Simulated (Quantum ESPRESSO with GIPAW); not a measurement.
**Solid-state NMR of BaZrO3 by GIPAW**

Wanted: NMR shieldings for each site of BaZrO3.

Main program and level: Quantum ESPRESSO with GIPAW 8.0dev (patched build); DFT, PBEsol, plane-wave PAW (pslibrary 1.0.0 recipes), scalar-relativistic, GIPAW; a patched development version of the program.

## 1. Starting point

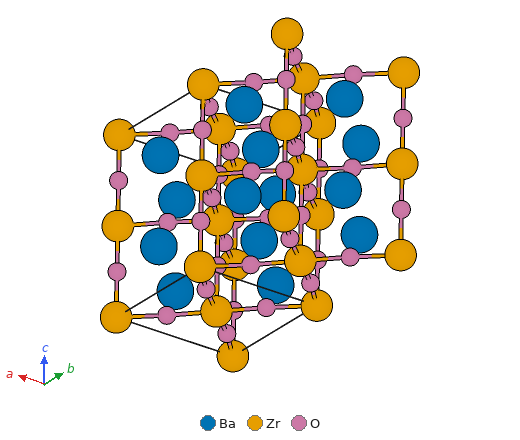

The cell as given, from a free direction (barium blue, zirconium orange, oxygen pink). 1×2×1 cells are drawn. This picture shows the conventional cell, with its axes. Some periodic images of atoms are drawn too.

The cell is a computed entry of the Materials Project; it need not be the form that is stable at ambient conditions.

A relaxation of the atoms beforehand (Quantum ESPRESSO with GIPAW) moved none by more than 0.003 Å.

## 2. The SCF step

GIPAW is a response on top of the ground state, so the wavefunctions come first. Their errors pass straight into the induced current, hence the tight threshold. No empty states are asked for: the response is solved without them. The mesh has a spacing of 0.30 Å⁻¹ at most. The PAW files were made with ld1.x from the pslibrary 1.0.0 recipes, with GIPAW reconstruction switched on.

File scf.in:

```
&control
  calculation = 'scf'
  prefix = 'x'
  outdir = './tmp/'
  pseudo_dir = './'
/
&system
  ibrav = 0
  nat = 10
  ntyp = 3
  ecutwfc = 55
  ecutrho = 330
  nbnd = 40
/
&electrons
  conv_thr = 1.0d-10
  mixing_beta = 0.7
  electron_maxstep = 100
/
ATOMIC_SPECIES
  Ba 137.327 Ba.pbesol-spn-kjpaw_psl.1.0.0-gipaw.UPF
  Zr 91.224 Zr.pbesol-spn-kjpaw_psl.1.0.0-gipaw.UPF
  O 15.999 O.pbesol-n-kjpaw_psl.1.0.0-gipaw.UPF
CELL_PARAMETERS angstrom
  -2.97696520 2.97696520 4.21394229
  2.97696520 -2.97696520 4.21394229
  2.97696520 2.97696520 -4.21394229
ATOMIC_POSITIONS crystal
  Ba 0.25000000 0.75000000 0.50000000
  Ba 0.75000000 0.25000000 0.50000000
  Zr 0.50000000 0.50000000 0.00000000
  Zr 0.00000000 0.00000000 0.00000000
  O 0.26063293 0.23936707 0.50000000
  O 0.73936707 0.76063293 0.50000000
  O 0.76063293 0.26063293 0.02126586
  O 0.23936707 0.73936707 0.97873414
  O 0.25000000 0.25000000 0.00000000
  O 0.75000000 0.75000000 0.00000000
K_POINTS automatic
  5 5 5 0 0 0
```

On the command line:

```sh
mpirun -np 4 pw.x -nk 4 -in scf.in > scf.out
```

Log:

```text
[...]
as large as its charge; the limit is 4.5
     Functions over the limit replaced by smooth ones with the moment of the charge, as mend_augmentation asks: 4
     This moves results (see INPUT_PW). Waves and levels in the save fit builds from 8.0dev_s219 on
     using ibrav=0 with symmetry is DISCOURAGED, use correct ibrav instead

     bravais-lattice index     =            0
     lattice parameter (alat)  =      11.2565  a.u.
     unit-cell volume          =    1008.0746 (a.u.)^3
     number of atoms/cell      =           10
     number of atomic types    =            3
     number of electrons       =        80.00
     number of Kohn-Sham states=           40
     kinetic-energy cutoff     =      55.0000  Ry
     charge density cutoff     =     330.0000  Ry
     scf convergence threshold =      1.0E-10
     mixing beta               =       0.7000
     number of iterations used =            8  plain     mixing
     Exchange-correlation= SLA-PW-PSX-PSC
                           (   1   4  10   8   0   0   0)
[...]
Ba               10.00   137.32700     Ba( 1.00)
     Zr               12.00    91.22400     Zr( 1.00)
     O                 6.00    15.99900     O ( 1.00)

     16 Sym. Ops., with inversion, found ( 8 have fractional translation)
[...]
number of k points=    18
[...]
Dense  grid:   101995 G-vectors     FFT dimensions: (  72,  72,  72)

     Smooth grid:    55513 G-vectors     FFT dimensions: (  54,  54,  54)

     Check: negative core charge=   -0.000003

     Initial potential from superposition of free atoms

     starting charge      79.9647, renormalised to      80.0000
     Starting wfcs are   60 randomized atomic wfcs

     Self-consistent Calculation

     iteration #  1     ecut=    55.00 Ry     beta= 0.70
     Davidson diagonalization with overlap
     ethr =  1.00E-02,  avg # of iterations =  1.0

     total energy              =   -1711.91324846 Ry
     estimated scf accuracy    <       3.61389826 Ry

     iteration #  2     ecut=    55.00 Ry     beta= 0.70
     Davidson diagonalization with overlap
     ethr =  4.52E-03,  avg # of iterations =  6.3

     total energy              =   -1713.36857320 Ry
     estimated scf accuracy    <       6.48293995 Ry

     iteration #  3     ecut=    55.00 Ry     beta= 0.70
     Davidson diagonalization with overlap
     ethr =  4.52E-03,  avg # of iterations =  2.0

     total energy              =   -1712.85046077 Ry
     estimated scf accuracy    <       1.62470188 Ry

[...]
total energy              =   -1714.21722176 Ry
[...]
iteration # 49     ecut=    55.00 Ry     beta= 0.70
     Davidson diagonalization with overlap
     ethr =  1.13E-12,  avg # of iterations =  2.3

     total energy              =   -1714.21722176 Ry
     estimated scf accuracy    <          2.5E-10 Ry

     iteration # 50     ecut=    55.00 Ry     beta= 0.70
     Davidson diagonalization with overlap
     ethr =  3.07E-13,  avg # of iterations =  6.6

     End of self-consistent calculation
     [one-electron energies left out]

!    total energy              =   -1714.21722176 Ry
     total all-electron energy =    -47818.577551 Ry
     estimated scf accuracy    <          2.0E-11 Ry

     The total energy is the sum of the following terms:
     one-electron contribution =     -94.93369470 Ry
     hartree contribution      =      99.93546586 Ry
     xc contribution           =    -120.71219555 Ry
     ewald contribution        =    -394.20771338 Ry
     one-center paw contrib.   =   -1204.29908399 Ry

     convergence has been achieved in  50 iterations
[...]
JOB DONE.
```

Wall time 4.9 min (4 MPI ranks of Intel Xeon Platinum 8259CL at 2.50GHz (Skylake/Cascade Lake), shared host); peak memory 0.97 GiB; 20 min of CPU time.

It converged in 50 cycles to an estimated accuracy of 2e-11 Ry, on 18 irreducible k-points.

## 3. Shieldings

A uniform field breaks periodicity, so gipaw.x applies it as a wave of small q and takes the limit. It solves for the first-order states, builds the induced current and gets the field at each nucleus by Biot–Savart; the PAW spheres add what the smooth waves miss near the nuclei. pawproj makes the reconstruction use the PAW data sets' own projectors.

File nmr.in:

```
&inputgipaw
  job = 'nmr'
  prefix = 'x'
  tmp_dir = './tmp/'
  restart_mode = 'from_scratch'
  verbosity = 'low'
  q_gipaw = 0.01
  spline_ps = .true.
  conv_threshold = 1.0d-11
  use_nmr_macroscopic_shape = .false.
  pawproj(1) = .true.
  pawproj(2) = .true.
  pawproj(3) = .true.
/
```

On the command line:

```sh
mpirun -np 4 gipaw.x -in nmr.in > nmr.out
```

Log:

```text
[banner, memory and clock lines left out]
[a note of our patched build left out]

     Parallelizing q-star over 1 images

     IMPORTANT: XC functional enforced from input :
     Exchange-correlation= PBESOL
                           (   1   4  10   8   0   0   0)
     Any further DFT definition will be discarded
     Please, verify this is what you really want

     In Ba.pbesol-spn-kjpaw_psl.1.0.0-gipaw.UPF the largest augmentation function (projectors 4 and 5, L = 2) is 20.3 times
     as large as its charge; the limit is 4.5
     Functions over the limit replaced by smooth ones with the moment of the charge, as in the saved run: 4

     Check: negative core charge=   -0.000003
[...]
projs nearly linearly dependent: l=0  n1,n2= 1, 2  s=  0.99040722
[...]
projs nearly linearly dependent: l=0  n1,n2= 1, 2  s=  0.99376748
[...]
alpha_pv=     93.9320 eV

     spline_ps is .false., expect some extrapolation errors

     q-space interpolation up to    66.00 Rydberg

     GIPAW job: nmr
     NMR macroscopic correction: no
[...]
Computing the magnetic susceptibility     isolve=0    ethr=  0.1000E-10
     Starting from scratch
     k-point #    1 of    18      pool #  1    cpu time:       5.2
[...]
End of magnetic susceptibility calculation

     f-sum rule (1st term):
           -86.3005          0.0000          0.0000
             0.0000        -86.3005          0.0000
             0.0000          0.0000        -86.3009

     f-sum rule (2nd term):
            -0.4158         -0.0000         -0.0000
             0.0000         -0.4158         -0.0000
            -0.0000         -0.0000         -0.4154

     f-sum rule (should be   -86.7107):
           -86.7163          0.0000          0.0000
             0.0000        -86.7163          0.0000
             0.0000          0.0000        -86.7162

[... susceptibilities left out ...]
     Contributions to the NMR chemical shifts: -------------------------------

     Macroscopic shape contribution in ppm:                    0.00
             0.0000          0.0000          0.0000
             0.0000          0.0000          0.0000
             0.0000          0.0000          0.0000

     Core contribution in ppm:

     Atom  1  Ba  pos: (  0.499770  0.000000  0.353716)  core sigma:        6128.20
     Atom  2  Ba  pos: (  0.000000  0.499770  0.353716)  core sigma:        6128.20
     Atom  3  Zr  pos: (  0.000000  0.000000  0.707432)  core sigma:        3666.73
     Atom  4  Zr  pos: (  0.000000  0.000000  0.000000)  core sigma:        3666.73
     Atom  5  O   pos: (  0.239257  0.260513  0.000000)  core sigma:         270.50
     Atom  6  O   pos: (  0.260513  0.239257  0.707432)  core sigma:         270.50
     Atom  7  O   pos: ( -0.239257  0.260513  0.707432)  core sigma:         270.50
     Atom  8  O   pos: (  0.739027  0.239257  0.000000)  core sigma:         270.50
     Atom  9  O   pos: (  0.000000  0.000000  0.353716)  core sigma:         270.50
     Atom 10  O   pos: (  0.000000  0.000000  1.061148)  core sigma:         270.50

     Bare contribution in ppm:

     Atom  1  Ba  pos: (  0.499770  0.000000  0.353716)  bare sigma:          97.42
[...]
Atom  2  Ba  pos: (  0.000000  0.499770  0.353716)  bare sigma:          97.42
[...]
Atom  3  Zr  pos: (  0.000000  0.000000  0.707432)  bare sigma:         -50.12
[...]
Atom  4  Zr  pos: (  0.000000  0.000000  0.000000)  bare sigma:         -50.12
[...]
Atom  5  O   pos: (  0.239257  0.260513  0.000000)  bare sigma:         -59.57
[...]
Atom  6  O   pos: (  0.260513  0.239257  0.707432)  bare sigma:         -59.57
[...]
Atom  7  O   pos: ( -0.239257  0.260513  0.707432)  bare sigma:         -59.57
[...]
Atom  8  O   pos: (  0.739027  0.239257  0.000000)  bare sigma:         -59.57
[...]
Atom  9  O   pos: (  0.000000  0.000000  0.353716)  bare sigma:         -59.45
[...]
Atom 10  O   pos: (  0.000000  0.000000  1.061148)  bare sigma:         -59.45
[...]
Diamagnetic contribution in ppm:

     Atom  1  Ba  pos: (  0.499770  0.000000  0.353716)  dia sigma:         -38.35
[...]
Atom  2  Ba  pos: (  0.000000  0.499770  0.353716)  dia sigma:         -38.35
[...]
Atom  3  Zr  pos: (  0.000000  0.000000  0.707432)  dia sigma:         -27.44
[...]
Atom  4  Zr  pos: (  0.000000  0.000000  0.000000)  dia sigma:         -27.44
[...]
Atom  5  O   pos: (  0.239257  0.260513  0.000000)  dia sigma:          17.38
[...]
Atom  6  O   pos: (  0.260513  0.239257  0.707432)  dia sigma:          17.38
[...]
Atom  7  O   pos: ( -0.239257  0.260513  0.707432)  dia sigma:          17.38
[...]
Atom  8  O   pos: (  0.739027  0.239257  0.000000)  dia sigma:          17.38
[...]
Atom  9  O   pos: (  0.000000  0.000000  0.353716)  dia sigma:          17.38
[...]
Atom 10  O   pos: (  0.000000  0.000000  1.061148)  dia sigma:          17.38
[...]
Paramagnetic contribution in ppm:

     Atom  1  Ba  pos: (  0.499770  0.000000  0.353716)  para sigma:       -3703.14
[...]
Atom  2  Ba  pos: (  0.000000  0.499770  0.353716)  para sigma:       -3703.14
[...]
Atom  3  Zr  pos: (  0.000000  0.000000  0.707432)  para sigma:       -3153.08
[...]
Atom  4  Zr  pos: (  0.000000  0.000000  0.000000)  para sigma:       -3153.08
[...]
Atom  5  O   pos: (  0.239257  0.260513  0.000000)  para sigma:        -200.52
[...]
Atom  6  O   pos: (  0.260513  0.239257  0.707432)  para sigma:        -200.52
[...]
Atom  7  O   pos: ( -0.239257  0.260513  0.707432)  para sigma:        -200.52
[...]
Atom  8  O   pos: (  0.739027  0.239257  0.000000)  para sigma:        -200.52
[...]
Atom  9  O   pos: (  0.000000  0.000000  0.353716)  para sigma:        -200.17
[...]
Atom 10  O   pos: (  0.000000  0.000000  1.061148)  para sigma:        -200.17
[...]
Paramagnetic US occ-occ contribution in ppm:

     Atom  1  Ba  pos: (  0.499770  0.000000  0.353716)  para_oo sigma:          -4.41
[...]
Atom  2  Ba  pos: (  0.000000  0.499770  0.353716)  para_oo sigma:          -4.41
[...]
Atom  3  Zr  pos: (  0.000000  0.000000  0.707432)  para_oo sigma:         -13.84
[...]
Atom  4  Zr  pos: (  0.000000  0.000000  0.000000)  para_oo sigma:         -13.84
[...]
Atom  5  O   pos: (  0.239257  0.260513  0.000000)  para_oo sigma:           1.22
[...]
Atom  6  O   pos: (  0.260513  0.239257  0.707432)  para_oo sigma:           1.22
[...]
Atom  7  O   pos: ( -0.239257  0.260513  0.707432)  para_oo sigma:           1.22
[...]
Atom  8  O   pos: (  0.739027  0.239257  0.000000)  para_oo sigma:           1.22
[...]
Atom  9  O   pos: (  0.000000  0.000000  0.353716)  para_oo sigma:           1.22
[...]
Atom 10  O   pos: (  0.000000  0.000000  1.061148)  para_oo sigma:           1.22
[...]
Paramagnetic US L_R Q_R contribution in ppm:

     Atom  1  Ba  pos: (  0.499770  0.000000  0.353716)  para_lq sigma:        2440.34
[...]
Atom  2  Ba  pos: (  0.000000  0.499770  0.353716)  para_lq sigma:        2440.34
[...]
Atom  3  Zr  pos: (  0.000000  0.000000  0.707432)  para_lq sigma:        1008.94
[...]
Atom  4  Zr  pos: (  0.000000  0.000000  0.000000)  para_lq sigma:        1008.94
[...]
Atom  5  O   pos: (  0.239257  0.260513  0.000000)  para_lq sigma:        -213.31
[...]
Atom  6  O   pos: (  0.260513  0.239257  0.707432)  para_lq sigma:        -213.31
[...]
Atom  7  O   pos: ( -0.239257  0.260513  0.707432)  para_lq sigma:        -213.31
[...]
Atom  8  O   pos: (  0.739027  0.239257  0.000000)  para_lq sigma:        -213.31
[...]
Atom  9  O   pos: (  0.000000  0.000000  0.353716)  para_lq sigma:        -213.34
[...]
Atom 10  O   pos: (  0.000000  0.000000  1.061148)  para_lq sigma:        -213.34
[...]
Total NMR chemical shifts in ppm: ---------------------------------------
     (adopting the Simpson convention for anisotropy and asymmetry)-----------

     Atom  1  Ba  pos: (  0.499770  0.000000  0.353716)  Total sigma:        4920.07
          4919.4988         -0.0000         -0.0000
            -0.0000       4919.4988         -0.0000
             0.0000          0.0000       4921.2000

     Ba      1    anisotropy:      1.70    eta:    0.0000
[...]
Atom  2  Ba  pos: (  0.000000  0.499770  0.353716)  Total sigma:        4920.07
[... its tensor is left out ...]
     Atom  3  Zr  pos: (  0.000000  0.000000  0.707432)  Total sigma:        1431.18
          1431.6479          2.1056          0.0000
            -2.1056       1431.6479          0.0000
             0.0000          0.0000       1430.2455

     Zr      3    anisotropy:     -1.40    eta:    0.0000
[...]
Atom  4  Zr  pos: (  0.000000  0.000000  0.000000)  Total sigma:        1431.18
[... its tensor is left out ...]
     Atom  5  O   pos: (  0.239257  0.260513  0.000000)  Total sigma:        -184.30
          -133.2284        154.9840         -0.0000
           154.9840       -133.2284          0.0000
            -0.0000          0.0000       -286.4355

     O       5    anisotropy:    309.08    eta:    0.0086
[...]
Atom  6  O   pos: (  0.260513  0.239257  0.707432)  Total sigma:        -184.30
[... its tensor is left out ...]
     Atom  7  O   pos: ( -0.239257  0.260513  0.707432)  Total sigma:        -184.30
[... its tensor is left out ...]
     Atom  8  O   pos: (  0.739027  0.239257  0.000000)  Total sigma:        -184.30
[... its tensor is left out ...]
     Atom  9  O   pos: (  0.000000  0.000000  0.353716)  Total sigma:        -183.87
          -286.7238         -0.0000         -0.0000
            -0.0000       -286.7238         -0.0000
            -0.0000         -0.0000         21.8521

     O       9    anisotropy:    308.58    eta:    0.0000
[...]
Atom 10  O   pos: (  0.000000  0.000000  1.061148)  Total sigma:        -183.87
[... its tensor is left out ...]
```

Elapsed: 27 min, on 4 MPI ranks; peak memory 0.71 GiB; 1.8 h of CPU time.

The f-sum rule is met to 0.0056 of 86.7 (0.006 %). Converged shieldings require that this miss be small, but a small miss does not prove them. This build smooths some augmentation functions of the files as it reads them, which, it says, moves results; by how much was not measured here.

From the symmetric part of each tensor, with principal values σ11 ≤ σ22 ≤ σ33: σ_iso is their mean, the span is σ33 − σ11 and the skew 3(σ_iso − σ22)/span. (gipaw.x prints an anisotropy in another convention.)

```csv
site,atom no.,atoms in cell,σ_iso (ppm),span (ppm),skew
Ba,1,2,4920,2,1.00
Zr,3,2,1431,1,-1.00
O(1),5,4,-184.3,310.0,0.99
O(2),9,2,-183.9,308.6,1.00
```

The macroscopic shape term is switched off. For a spherical sample the valence susceptibility of this run would add about 6 ppm to every site, a rough estimate, since the susceptibility converges slowly and lacks part of the PAW terms. Differences within the crystal don't depend on it, but shieldings of different compounds can't be compared to better than a few ppm without it.

An axis of order three or more runs through Ba, Zr and O(2), so two principal values coincide and the skew is ±1. In this run the largest span is that of O(1) (site symmetry m2m), with principal values -288.2, -286.4 and 21.8 ppm.

How the isotropic values are made up (ppm). The core part is that of the free atom's core; bare is the current of the smooth valence states; the last two are what the PAW spheres add to the diamagnetic and the paramagnetic current:

```csv
site,core,bare,"reconstruction, dia","reconstruction, para"
Ba,6128.2,97.4,-38.3,-1267.2
Zr,3666.7,-50.1,-27.4,-2158.0
O(1),270.5,-59.6,17.4,-412.6
O(2),270.5,-59.5,17.4,-412.3
```

17O, 91Zr and 137Ba also have a quadrupolar coupling here. It is not given: on PAW files the efg job of this gipaw.x leaves out the augmentation charge of neighbouring atoms and can miss by tens of per cent.

## 4. NMR parameters by site

Covalently bonded atoms count as neighbours within 1.18 times the sum of their radii. Otherwise a cation's neighbours lie within 1.2 times its shortest bond (1.3 for large cations, each anion's radius taken off where they differ), and an anion's are the cations that count it.

```csv
site,atom no.,atoms in cell,surroundings,bonds (Å),σ_iso (ppm)
Ba,1,2,BaO12,2.92 to 3.04,4920
Zr,3,2,ZrO6,2.107,1431
O(1),5,4,bound to Zr2Ba4,2.11 to 3.04,-184.3
O(2),9,2,bound to Zr2Ba4,2.11 to 2.98,-183.9
```

The 2 O sites spread over 0.4 ppm in shielding, from O(1) (least shielded) to O(2).

## 5. Results

```json
{
  "17O shielding without shape term": "-184.3, -183.9 ppm",
  "91Zr shielding without shape term": "1431 ppm",
  "137Ba shielding without shape term": "4920 ppm"
}
```

In words: 17O has 2 sites, in the ratio 2:1: O(1) (bound to Zr2Ba4) at a shielding of -184.3 and O(2) (bound to Zr2Ba4) at a shielding of -183.9 ppm, shape term left out. A shift needs a reference, δ = σ_ref − σ, fixed on measured compounds; for 17O of this kind at this level too few were at hand, or they scattered too widely about a line, so none is given. No sound run at another cutoff or mesh is at hand, so convergence rests on the f-sum rule and on experience with these files. Spin-orbit coupling is missing, which matters for Ba. The scalar-relativistic files are used with non-relativistic response operators, which weighs most on the heavy atoms' own shieldings. This build of gipaw.x prints that it is not audited and that its numbers are no references by themselves. It also reports spline_ps as false although the input sets it; why was not traced. pw.x warned of eigenvalues not converged in some cycles of 1 ground-state run, which then met the threshold. 1 further run of this session failed or came with warnings and is not shown (1 cut off at the time limit).

[Banner, clock, file and message-heading lines were taken out of the pw.x and gipaw.x logs.]

[Logs are printed without paths, hosts, clocks, repeated set-up lines and the standing remarks that a program may print on its own settings, such as how far it seeks lower states.]

[Hosts, paths, dates, database ids (printed as entryN), source tags and the programs' standing remarks are cut or masked in the printed files.]

[Where no reference line passes its bar on scatter, no shift is given, so a measured shift of this compound may stand uncompared.]
